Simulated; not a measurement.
# Cu_Al (−1) in a 54-atom cell of AlN (F-43m), part 2 of 2

Wanted: the geometry of Cu_Al at charge −1 in AlN (F-43m), and the states that it brings. We take a cell of 54 host atoms with 1 Al taken out and 1 Cu put in.

Plane-wave PAW DFT, r2SCAN; relaxation and single points of a defect supercell at fixed charge in a uniform background.

So far: Starting point; Relaxing the atoms, r2SCAN.

**2. Relaxing the atoms, r2SCAN (continued)**

Level of this step: plane-wave PAW DFT, r2SCAN; relaxation of all atoms of a defect supercell at fixed charge in a uniform background; PAW set soft_1.

Step by step:

```
step  energy less that of the first step (eV)  largest force component (eV/Å)
   1                                   0.0000                          1.6824
   2                                  -1.1989                          1.0183
   3                                  -1.4496                          1.0322
   4                                  -1.6691                          0.2752
   5                                  -1.6593                          0.3040
   6                                  -1.6788                          0.0753
   7                                  -1.6802                          0.0291
   8                                  -1.6806                          0.0202
   9                                  -1.6778                          0.0916
  10                                  -1.6811                          0.0128
  11                                  -1.6812                          0.0255
  12                                  -1.6813                          0.0099
  13                                  -1.6814                          0.0049
  14                                  -1.6814                          0.0027
```

Relaxation steps 5, 9 were tried and not accepted.

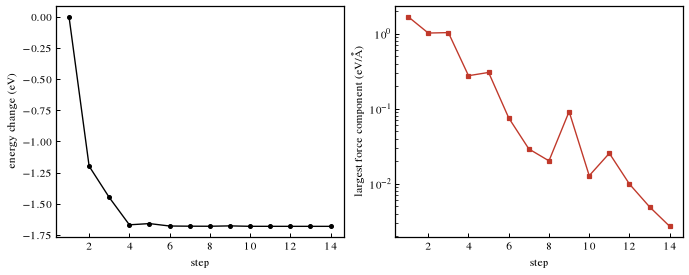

Energy and largest force along the relaxation.

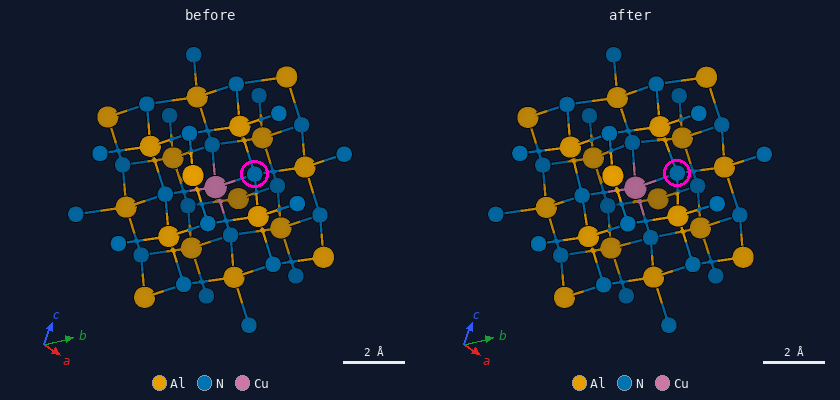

Before and after: the atoms that start within 5 Å of the centre. N36, which moves most, is ringed if it is among them.

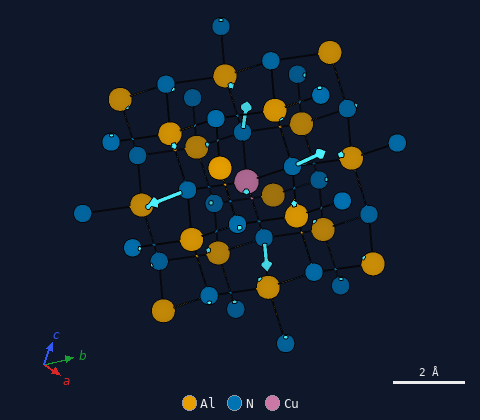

Displacements in the relaxation from the typed sites near the centre, exaggerated, the mean shift taken out; the longest in the cell stands for 0.14 Å.

The atoms that moved most (Å, from the sites as typed, ahead of the random displacement, the mean shift of all atoms taken out):

```
atom      dx      dy      dz  length
 N36   0.083   0.083   0.068   0.136
 N30  -0.087   0.071  -0.051   0.124
 N18   0.071  -0.087  -0.051   0.123
 N34  -0.068  -0.069   0.040   0.105
Al23  -0.005   0.016  -0.017   0.023
Al53   0.016  -0.005  -0.017   0.023
Al25  -0.014  -0.009   0.016   0.023
Al13  -0.009  -0.014   0.016   0.023
```

The largest force component ends at 0.0027 eV/Å, within the tolerance of 0.02 eV/Å. The energy fell by 1.68 eV, counted from the randomly displaced start.

Neighbours of Cu35 at the end:

```
atom  distance (Å)
 N34         1.975
 N18         2.016
 N30         2.016
 N36         2.040
Al51         3.064
Al21         3.065
Al29         3.076
Al17         3.076
Al33         3.077
Al23         3.080
Al53         3.081
Al13         3.086
Al25         3.086
 Al5         3.090
Al47         3.090
Al31         3.104
```

**3. Single point on the relaxed structure**

Defect states can disperse in a cell of this size, so the energy is taken again at a 2×2×2 shifted mesh, on the relaxed structure. This run also reports how far each state near the gap is spread, and the spin density at the nuclei.

The sampling is now a 2×2×2 shifted mesh.

qm1_M1.point/input.yaml

```yaml
crystal:
  checkpoint: "../qm1_M1.relax.run"
  host: checkpoint
total_charge: -1
basis:
  ecutwfc: 500
  xc_grid: 2
hamiltonian:
  xc: r2scan
  pseudopotentials: { kind: paw, paw: { folder: soft_1 } }
kpoints:
  mp_grid: { grid: [2, 2, 2], shift: [0.5, 0.5, 0.5] }
magnetization:
  spin_polarized: true
  initial_magnetization: 1
  spin_locking: { lock_magnetization: hard }
scf:
  occupations: { method: fermi_dirac, width: 0.01 }
  max_iter: 60
output:
  forces: true
  eigenvalues: true
  charged_corrections:
    epsilon: 4.64
    static_epsilon: 8.51
    defect_position: [0.333333, 0.666667, 0.666667]
  eigenstates: { localisation: true }
  populations: true
  efg: {}
checkpoint:
  read: "../qm1_M1.relax.run"
  write: "../qm1_M1.point.run"
  compress: false
  write_wavefunctions: false
  write_every: 100000
```

On the command line:

```
$ dft run input.yaml --threads 4 --pin off --max-ram 7536MiB --backend cpu --events-out ev --progress --plain --runs-dir out
```

Numbers of over 12 decimals in the logs are rounded to 6 here.

Log:

```text
[...]
crystal.checkpoint: the structure is that of <dir>, a `relax` run, at its step 14: its result, under r2scan at a charge of -1 e; 54 atoms read, 1 with a starting moment; crystal.structure_sha256 for this input is
[...]
Crystal: 54 atoms, lattice volume = 563.102 Å³
Basis set: ecut = 500 eV, 14331 PW (Γ), exchange–correlation on 144×144×144 points (8 copies of the dense FFT grid, shifted against one another)
Bands: 171, of which v1, the nominal top of the filled ones, is band 117 counted from 1 (116 counted from 0)
Symmetry: 1 space group operations
[...]
k-points: 4 of 8 (time reversal used)
[...]
Stability of the state it starts from, as read at its close in the collinear treatment: not read, because the mixer in use, unlike msr1, does not test its closes by its own steps (another_mixer); its run was given moments
Starting moments: Σ|m| = 1 μB on 1 of 54 sites; this step starts from the density that it was given
[...]
SCF iter  15: F=-31144.228181 eV  HF=-31144.228181 eV  |F-HF|=1.42e-8  |Δ(HF+E_count)|=   1.04e-8  Δρ=1.28e-6 (↑8.96e-7 ↓1.28e-6)  dr2=1.03e-8  dr2_τ=1.35e-10  dr2_m=7.21e-10  M=1.000 μB ∫|m|=1.123 μB  ethr=4.29e-11  ⟨swp⟩=9.9  Hψ=5218  notcnv=0
SCF 1 converged in 15 iterations: F = -31144.228181 eV  dr2 = 1.03e-8
[...]
this state was not tested for a lower state beside it, because the mixer in use, unlike msr1, does not test its closes by its own steps (another_mixer; see scf.mixing.algorithm and scf.lower_state_search)
SCF converged after 15 iterations
Magnetization: 1.0000 μB (117.0000 up, 116.0000 down)
Absolute magnetization: 1.1225 μB (∫|ρ↑−ρ↓|, with the PAW one-centre terms)
[...]
Per-site moments (μB) at R_I (Å): [(1.8180184942521873e-6, 0.778372), (-8.519065869190032e-5, 0.780930), (-1.702296737866875e-6, 0.778819), [... 51 left out ...]
Free energy (F): -31144.228181 eV
[...]
Internal energy: -31144.228105 eV  (E = F + TS)
E sigma→0 (E₀):  -31144.228143 eV
Entropy (-TS):   -0.000076 eV (-0.001 meV/atom)
Fermi energy:    8.430216 (↑ 9.662834, ↓ 8.430216) eV
[...]
--- Forces (eV/Å), atoms counted from 1 ---
  atom   1  Al     0.04862640     0.03842058     0.03585107
  atom   2  N     -0.04607344    -0.04264039    -0.04240284
  [... 10 atoms left out ...]
  atom  13  Al     0.06480189    -0.00990046     0.00258373
  [... 4 atoms left out ...]
  atom  18  N     -0.09676312     0.06011485     0.02622227
  [... 2 atoms left out ...]
  atom  21  Al    -0.01638704     0.02338209     0.05357300
  [... 1 atom left out ...]
  atom  23  Al     0.06202442    -0.00164292     0.07177341
  [... 1 atom left out ...]
  atom  25  Al    -0.01180200     0.06341496     0.00454959
  [... 4 atoms left out ...]
  atom  30  N      0.06316979    -0.09152357     0.02206731
  [... 3 atoms left out ...]
  atom  34  N      0.08176051     0.07635126    -0.09571588
  atom  35  Cu    -0.02577937    -0.03022445     0.01642689
  atom  36  N     -0.12378417    -0.12258613    -0.06929589
  [... 16 atoms left out ...]
  atom  53  Al    -0.00135098     0.06312272     0.07233456
  [... 1 atom left out ...]
  max |Σ_I F_I| component: 5.82e-3 eV/Å
--- PAW observables at the nuclei: V_zz in 10²¹ V/m², potentials from the cell's mean, atoms counted from 1 ---
  [... 24 lines on atoms farther from the defect left out ...]
  atom  13  Al V_zz =    -0.983943   η = 0.0576   by run symmetry: allowed
            electrostatic potential = -1230.988051 V   contact ρ = 10108.319101 e/Å³   contact ρ_s (e/Å³): all electrons +0.038186, valence +0.035413
  [... 8 lines on atoms farther from the defect left out ...]
  atom  18  N  V_zz =    +1.608780   η = 0.1396   by run symmetry: allowed
[...]
atom  21  Al V_zz =    -0.714399   η = 0.3071   by run symmetry: allowed
[...]
atom  23  Al V_zz =    -1.344889   η = 0.1447   by run symmetry: allowed
[...]
atom  25  Al V_zz =    -0.991957   η = 0.0560   by run symmetry: allowed
[...]
atom  30  N  V_zz =    +1.557133   η = 0.1457   by run symmetry: allowed
[...]
atom  34  N  V_zz =    +3.421074   η = 0.0428   by run symmetry: allowed
[...]
atom  35  Cu V_zz =   +18.984603   η = 0.7524   by run symmetry: allowed
[...]
atom  36  N  V_zz =    -0.470292   η = 0.6219   by run symmetry: allowed
[...]
atom  53  Al V_zz =    -1.343647   η = 0.1434   by run symmetry: allowed
[...]
--- Charged-cell corrections in eV (Makov–Payne, q = -1.000 e, ε = 4.640 of the electrons, 8.510 with the ions) ---
[...]
E_corr1          = +0.542727  (monopole, q²α_M/2εL)
  F Makov-Payne    = n/a  (the rows are of the electrons' constant alone; dft place-levels tells what screens the charge)
[...]
--- Band table (eV; the first three rows and the last of 8) ---
[...]
[... further k-points left out ...]
--- Löwdin populations: 54 sites ---
  site symbol       q [e]    m [muB]
     0     Al      1.8996    -0.0001
     1      N      6.0530    -0.0001
  [... 10 atoms left out ...]
    12     Al      1.9213     0.0014
  [... 4 atoms left out ...]
    17      N      6.1033     0.0913
  [... 2 atoms left out ...]
    20     Al      1.9156    -0.0021
  [... 1 atom left out ...]
    22     Al      1.9191    -0.0010
  [... 1 atom left out ...]
    24     Al      1.9214     0.0013
  [... 4 atoms left out ...]
    29      N      6.1049     0.0877
  [... 3 atoms left out ...]
    33      N      6.0291     0.2472
    34     Cu     17.8386     0.4903
    35      N      6.1312     0.0300
  [... 16 atoms left out ...]
    52     Al      1.9192    -0.0010
  [... 1 atom left out ...]
  spilling = 0.008021 (of n_electrons = 233.000000)
```

The job ended after 1.8 min (4 threads of Arm Neoverse V2, shared host; peak memory 3.1 GiB).

Under r2SCAN at a 2×2×2 shifted mesh the largest force component on this structure is 0.12 eV/Å, so it isn't at rest in these settings.

From eigenstates.tsv, first k-point; energies on the run's zero. The participation number counts the atoms that a state is spread over, of 54; bands count from 0.

```
spin  band  energy (eV)  occupation  participation  largest share on  share
down   110        6.642        1.00           31.2               N38   0.05
down   111        6.652        1.00           31.3               N38   0.05
down   112        6.924        1.00            5.4              Cu35   0.40
down   113        7.118        1.00            3.1              Cu35   0.55
down   114        8.181        1.00            3.5              Cu35   0.47
down   115        8.369        1.00            4.0              Cu35   0.43
down   116        8.782        0.00            3.3              Cu35   0.51
down   117       11.949        0.00           48.7              Al37   0.03
down   118       12.019        0.00           48.7              Al39   0.03
down   119       12.020        0.00           48.6              Al15   0.03
down   120       12.132        0.00           53.3                N2   0.02
  up   111        6.627        1.00           31.2               N38   0.05
  up   112        6.807        1.00            7.5              Cu35   0.32
  up   113        6.846        1.00            5.2              Cu35   0.41
  up   114        7.572        1.00            6.0              Cu35   0.27
  up   115        7.940        1.00            4.3              Cu35   0.40
  up   116        8.083        1.00            4.7              Cu35   0.37
  up   117       11.943        0.00           48.9              Al37   0.03
  up   118       11.999        0.00           49.1               Al7   0.03
  up   119       12.015        0.00           48.7              Al15   0.03
  up   120       12.114        0.00           53.4                N2   0.02
  up   121       12.784        0.00           47.9              Al15   0.03
```

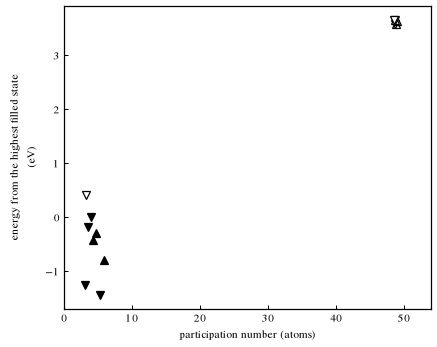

States next to the filling edge at the first k-point: energy against spread. Filled marks are occupied, open marks empty; triangles up and down are the spins.

Under r2SCAN at the first k-point of a 2×2×2 shifted mesh, the highest filled state is spin down, spread over 4 of 54 atoms, and the lowest empty one, 0.41 eV above it, is spin down, spread over 3 of 54 atoms.

Valence electrons by atom (Löwdin), nearest atoms first, with the excess over far atoms of the same element, which can also hold differences between inequivalent host sites (the log counts sites from 0):

```
atom  distance from the centre (Å)  electrons  excess
Cu35                          0.02     17.839       -
 N34                          2.00      6.029  -0.028
 N18                          2.01      6.103   0.046
 N30                          2.02      6.105   0.048
 N36                          2.03      6.131   0.074
Al13                          3.07      1.921   0.022
Al23                          3.07      1.919   0.020
Al25                          3.07      1.921   0.022
```

The largest moments in the atoms' spheres: Cu35 0.53, N34 0.15, N18 0.06, N30 0.06, N36 0.02, N50 0.02 μB.

Isotropic hyperfine couplings from the contact spin densities (Fermi contact term with core polarisation, no dipolar part), the largest:

```
atom  isotope  distance from the centre (Å)  contact spin density (e/Å³)  A (MHz)
Cu35     63Cu                          0.02                       -0.758   -133.3
 N34      14N                          2.00                        0.394     18.8
Al31     27Al                          3.08                       0.0534      9.2
Al33     27Al                          3.10                      -0.0515     -8.9
Al21     27Al                          3.08                      -0.0477     -8.2
Al51     27Al                          3.08                      -0.0465     -8.0
Al25     27Al                          3.07                       0.0387      6.7
Al13     27Al                          3.07                       0.0382      6.6
 N18      14N                          2.01                        0.134      6.4
 N30      14N                          2.02                        0.127      6.1
```

From the caveats of place-levels on the r2SCAN run of this state at a 2×2×2 shifted mesh, each cut to its opening words:

- charge −1 (1 μB): its alignment with the host at atomic sites is doubtful: the mean over the far sites moves by +0.1693 eV from their farther parts to their nearer, more than [...]
- charge −1 (1 μB): flagged: stability check not made

**4. What came out**

| Quantity | Value |
| --- | --- |
| charge | −1 |
| total moment | 1.00 μB, locked in the input |
| energy gained in the first finished relaxation of this state as set up | 1.68 eV, from the randomly displaced start |
| largest displacement from the ideal sites | 0.14 Å |
| neighbours of Cu35 | N 1.98, N 2.02, N 2.02, N 2.04, Al 3.06, Al 3.06, Al 3.08, Al 3.08, Al 3.08, Al 3.08, Al 3.08, Al 3.09, Al 3.09, Al 3.09 Å |
| correction by place-levels, image charge and alignment (r2SCAN) | 0.15 eV |
| move of Cu35 off its site | 0.02 Å |
| highest filled state at the first k-point | spin down, spread over 4 of 54 atoms |
| lowest empty state at the first k-point | 0.41 eV above it, spin down, spread over 3 of 54 atoms |
| largest moment in an atom's sphere | 0.53 μB on Cu35 |
| largest contact hyperfine coupling | -133 MHz (63Cu, Cu35) |

**Reading.** At charge −1 the cell relaxes by 1.68 eV from its start (a figure that depends in part on that start) in its first finished relaxation; after the last one (r2SCAN) atoms stand up to 0.14 Å from the ideal sites; at the first k-point the highest filled state is spread over 4 of 54 atoms and the lowest empty one lies 0.41 eV above it. place-levels (r2SCAN) holds charge −1 at 1 μB, and puts (0/−1) at 1.61 eV and (−1/−2) at 2.92 eV above the valence top, with a gap of 3.92 eV. The energy fell by 1.681 eV from the randomly displaced start; against the sites as typed, N36 ends farthest off, by 0.14 Å, once the mean shift is taken out. Against a neutral run at the same places, place-levels reads the difference in charge as narrow (1.28 Å where it is widest against the cell, wide from 1.31 Å); the carrier so read can be that of either run. What this leaves open: r2SCAN makes the gap too small and tends to spread out bound carriers; force components of up to 0.12 eV/Å remain in a run at the final settings.

[Logs are printed without paths, hosts, clocks, repeated set-up lines and the standing remarks that a program may print on its own settings, such as how far it seeks lower states.]

[Hosts, paths, dates, database ids (printed as entryN), source tags and the programs' standing remarks are cut or masked in the printed files.]

[A defect's name tells the site on which it was built; relaxed atoms can leave that site.]

[For some hosts the program warned that the k-mesh of the response run may be too coarse for force constants and the static dielectric constant; such warnings are not shown here.]
